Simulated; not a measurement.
Run report: CH₂Cl₂FGa (charge +4), single-point calculation

CH₂Cl₂FGa, charge +4, computed with RKS r2SCAN50-d4/pcseg-2.

Some settings of this run were made unusual or wrong on purpose. The geometry comes from this level: PBE0-D4/def2-TZVP.

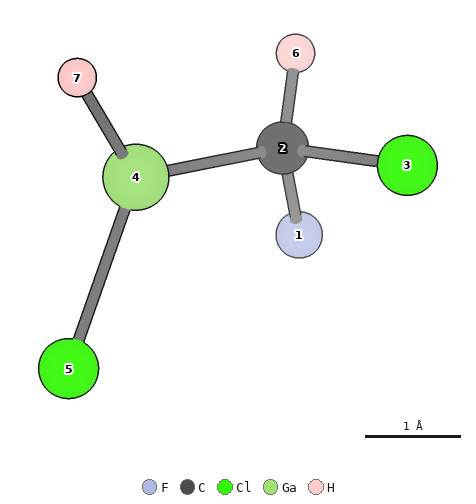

The structure (ball-and-stick view, seen at a tilt; atoms are numbered from 1 in the order of the input). Sticks mark near contacts. Bond lengths as drawn: Cl–Ga 2.14 Å, C–Cl 1.81 Å, C–F 1.35 Å, C–Ga 1.99 Å, C–H 1.09 Å and Ga–H 1.55 Å.

**The input**
```yaml
crystal:
  periodic: [false, false, false]
  atoms:
    - {symbol: F, position_ang: [-1.238322, -0.559825, 1.348494]}
    - {symbol: C, position_ang: [-0.089251, -0.674812, 0.641362]}
    - {symbol: Cl, position_ang: [1.269269, 0.073160, 1.574151]}
    - {symbol: Ga, position_ang: [0.057195, 0.463622, -0.987088]}
    - {symbol: Cl, position_ang: [-1.249010, 2.153427, -0.999467]}
    - {symbol: H, position_ang: [0.166036, -1.731585, 0.557526]}
    - {symbol: H, position_ang: [1.084064, 0.276002, -2.134979]}
basis:
  gaussian: {orbitals: pcseg-2}
total_charge: 4
hamiltonian: {xc: {name: r2SCAN50}, dispersion: d4}
```

Launch command:
```bash
dft run in.yaml --threads 4 --pin off --events-out ev --progress --plain --max-ram 10444MiB
```

**The program's output**
```
Functional definition: r2SCAN50
  name "r2SCAN50"
  cite "Bursch, Neugebauer, Ehlert & Grimme, J. Chem. Phys. 156, 134105 (2022) doi:10.1063/5.0086040"
  cite "Furness, Kaplan, Ning, Perdew & Sun, J. Phys. Chem. Lett. 11, 8208 (2020) doi:10.1021/acs.jpclett.0c02405"
  cite "Furness, Kaplan, Ning, Perdew & Sun, J. Phys. Chem. Lett. 11, 9248 (2020) doi:10.1021/acs.jpclett.0c03077"
  parent r2scan
  parameter a = 0.5
  parameter k0 = 0.174
  parameter k1 = 0.065
  parameter a1 = 4.9479
  exchange = (1 - a)*r2scan_x(k0 = k0, k1 = k1, a1 = a1) + a*exact_x
  correlation = r2scan_c
1523 factors; their error is unknown
mean field evaluation 1: about -81075.5813 eV, gradient 1.3e2 eV
mean field evaluation 2: about -80580.2123 eV, gradient 2.9e2 eV
mean field evaluation 4: about -81087.1981 eV, gradient 8.9e1 eV
mean field evaluation 8: about -81125.1633 eV, gradient 3.4e0 eV
mean field evaluation 16: about -81125.7436 eV, gradient 2.5e0 eV
mean field evaluation 32: about -81126.9243 eV, gradient 3.7e-5 eV
mean field -81126.92430482 eV, -2981.3594783977 hartree, gradient 3.7e-5 eV, S^2 0.000000; 2 other end points of the search recorded, 0 dependent functions left out
reference -81126.92431378 eV, -2981.3594787273 hartree; 39, 39 occupied and 160, 160 virtual orbitals, 1523 factors
Total energy: -81126.96970657 eV, -2981.3611468815 hartree
```

**Outcome**

```json
{"quantity": "outcome", "value": "converged"}
{"quantity": "total energy", "value": "−81126.9697 eV"}
{"quantity": "mean-field energy", "value": "−81126.9243 eV"}
{"quantity": "dispersion energy", "value": "−0.0454 eV"}
{"quantity": "SCF solution under orbital rotations", "value": "stable"}
{"quantity": "hardware", "value": "4 threads of AMD EPYC, 15 GiB of memory available, shared host"}
{"quantity": "wall time", "value": "4.8 s (CPU time 18 s)"}
{"quantity": "peak memory", "value": "0.89 GiB"}
```

**What went wrong**

This input holds a deliberate fault: charge. The run converged all the same; its numbers are those of the faulty input and shouldn't be used.
